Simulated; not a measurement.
**ZnCo3: energy against volume**

The task, for ZnCo3: follow energy and moments against volume.

Method: DFT PBEsol, scalar-relativistic, plane waves, PAW.

4 further runs of the same task are left out: 4 that didn't finish. Runs told in other sessions of the task aren't counted.

## (1) The system as given

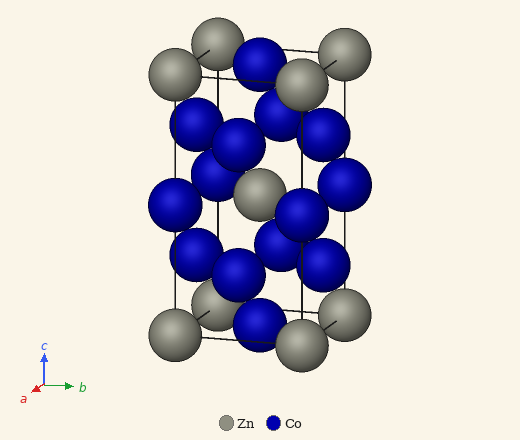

The starting structure, seen slightly off an axis (zinc grey, cobalt blue). Atoms on the faces are drawn again on the opposite ones. The cell drawn here is the conventional one.

Coordinates:

```
Zn Co
1.0
    -1.78532    1.78532    3.58352
     1.78532   -1.78532    3.58352
     1.78532    1.78532   -3.58352
Zn Co
1 3
Direct
  0.00000 0.00000 0.00000
  0.75000 0.25000 0.50000
  0.25000 0.75000 0.50000
  0.50000 0.50000 0.00000
```

Source of the structure: the Materials Project (structure only). It is taken as it stands there.

## (2) The base input

File input.yaml:

```yaml
crystal:
  lattice:
    - [-1.785316, 1.785316, 3.583517]
    - [1.785316, -1.785316, 3.583517]
    - [1.785316, 1.785316, -3.583517]
  atoms:
    - { symbol: Zn, position: [0.0, 0.0, 0.0] }
    - { symbol: Co, position: [0.75, 0.25, 0.5], spin: 1.69 }
    - { symbol: Co, position: [0.25, 0.75, 0.5], spin: 1.69 }
    - { symbol: Co, position: [0.5, 0.5, 0.0], spin: 1.85 }
basis:
  ecutwfc: 420
kpoints:
  mp_grid: { grid: [16, 16, 16] }
hamiltonian:
  xc: pbesol
scf:
  occupations: { method: gaussian, width: 0.1 }
output:
  forces: true
  stress: true
  eigenvalues: true
  populations: true
magnetization:
  spin_polarized: true
```

Its results, from an earlier run: -4639.9068 eV/atom at zero smearing, pressure -7.61 GPa, largest force 0.000 eV/Å, no gap on the mesh, site moments Co +1.53 (×2), Co +1.67 μB, in 15 SCF cycles and 52 s.

## (3) V/V0 = 0.8, start: ferromagnetic

File input.yaml:

```yaml
crystal:
  lattice:
    - [-1.657340562, 1.657340562, 3.3266424985]
    - [1.657340562, -1.657340562, 3.3266424985]
    - [1.657340562, 1.657340562, -3.3266424985]
  atoms:
    - { symbol: Zn, position: [0.0, 0.0, 0.0] }
    - { symbol: Co, position: [0.75, 0.25, 0.5], spin: 3.0 }
    - { symbol: Co, position: [0.25, 0.75, 0.5], spin: 3.0 }
    - { symbol: Co, position: [0.5, 0.5, 0.0], spin: 3.0 }
basis:
  ecutwfc: 420
kpoints:
  mp_grid: { grid: [16, 16, 16] }
hamiltonian:
  xc: pbesol
scf:
  occupations: { method: gaussian, width: 0.1 }
  lower_state_search: "off"
output:
  forces: true
  stress: true
  eigenvalues: true
  populations: true
magnetization:
  spin_polarized: true
```

The run is started by

```
$ dft run input.yaml --threads 1 --pin off --max-ram 2560MiB --backend cpu --events-out ev --progress --plain --runs-dir out
```

## (4) V/V0 = 0.86, start: ferromagnetic

input.yaml, as its differences from that of step 3:

```diff
@@ -2,5 +2,5 @@
   lattice:
-    - [-1.657340562, 1.657340562, 3.3266424985]
-    - [1.657340562, -1.657340562, 3.3266424985]
-    - [1.657340562, 1.657340562, -3.3266424985]
+    - [-1.6977793523, 1.6977793523, 3.4078119342]
+    - [1.6977793523, -1.6977793523, 3.4078119342]
+    - [1.6977793523, 1.6977793523, -3.4078119342]
   atoms:
```

## (5) V/V0 = 0.92, start: ferromagnetic

input.yaml, as its differences from that of step 4:

```diff
@@ -2,5 +2,5 @@
   lattice:
-    - [-1.6977793523, 1.6977793523, 3.4078119342]
-    - [1.6977793523, -1.6977793523, 3.4078119342]
-    - [1.6977793523, 1.6977793523, -3.4078119342]
+    - [-1.7363783929, 1.7363783929, 3.4852885928]
+    - [1.7363783929, -1.7363783929, 3.4852885928]
+    - [1.7363783929, 1.7363783929, -3.4852885928]
   atoms:
```

## (6) V/V0 = 0.96, start: ferromagnetic

input.yaml, as its differences from that of step 5:

```diff
@@ -2,5 +2,5 @@
   lattice:
-    - [-1.7363783929, 1.7363783929, 3.4852885928]
-    - [1.7363783929, -1.7363783929, 3.4852885928]
-    - [1.7363783929, 1.7363783929, -3.4852885928]
+    - [-1.7611871503, 1.7611871503, 3.5350851576]
+    - [1.7611871503, -1.7611871503, 3.5350851576]
+    - [1.7611871503, 1.7611871503, -3.5350851576]
   atoms:
@@ -24,2 +24,6 @@
   populations: true
+  write_density: true
+  write_potential: true
+  elf: true
+  volumetric_format: npy
 magnetization:
```

## (7) V/V0 = 1.04, start: ferromagnetic

input.yaml, as its differences from that of step 6:

```diff
@@ -2,5 +2,5 @@
   lattice:
-    - [-1.7611871503, 1.7611871503, 3.5350851576]
-    - [1.7611871503, -1.7611871503, 3.5350851576]
-    - [1.7611871503, 1.7611871503, -3.5350851576]
+    - [-1.8088096942, 1.8088096942, 3.6306739473]
+    - [1.8088096942, -1.8088096942, 3.6306739473]
+    - [1.8088096942, 1.8088096942, -3.6306739473]
   atoms:
@@ -24,6 +24,2 @@
   populations: true
-  write_density: true
-  write_potential: true
-  elf: true
-  volumetric_format: npy
 magnetization:
```

## (8) V/V0 = 1.1, start: ferromagnetic

input.yaml, as its differences from that of step 7:

```diff
@@ -2,5 +2,5 @@
   lattice:
-    - [-1.8088096942, 1.8088096942, 3.6306739473]
-    - [1.8088096942, -1.8088096942, 3.6306739473]
-    - [1.8088096942, 1.8088096942, -3.6306739473]
+    - [-1.8429462066, 1.8429462066, 3.6991933425]
+    - [1.8429462066, -1.8429462066, 3.6991933425]
+    - [1.8429462066, 1.8429462066, -3.6991933425]
   atoms:
```

## (9) V/V0 = 1.18, start: ferromagnetic

input.yaml, as its differences from that of step 8:

```diff
@@ -2,5 +2,5 @@
   lattice:
-    - [-1.8429462066, 1.8429462066, 3.6991933425]
-    - [1.8429462066, -1.8429462066, 3.6991933425]
-    - [1.8429462066, 1.8429462066, -3.6991933425]
+    - [-1.8865823465, 1.8865823465, 3.7867805534]
+    - [1.8865823465, -1.8865823465, 3.7867805534]
+    - [1.8865823465, 1.8865823465, -3.7867805534]
   atoms:
```

(Steps that only read results are left out.)

What results come out of these runs, taken together? Wanted: lowest point, start “ferromagnetic”.

The runs gave:

```
                           quantity        value
lowest point, start “ferromagnetic”  V/V0 = 0.96
```

For the start “ferromagnetic” the lowest point lies at V/V0 = 0.96. The pressure passes through zero near V/V0 = 0.959, about 10.96 Å³/atom. The largest site moment goes from 1.14 μB at the smallest volume to 1.83 μB at the largest, growing as the bands narrow.

Timing: 8 of the runs behind this (PBEsol single point; inputs of 4 atoms) took 43 to 73 s of wall time each (median 50 s), on one thread of AMD EPYC 9R45 (Zen 5). The hosts were shared, so the times are rough. The program was a development build.
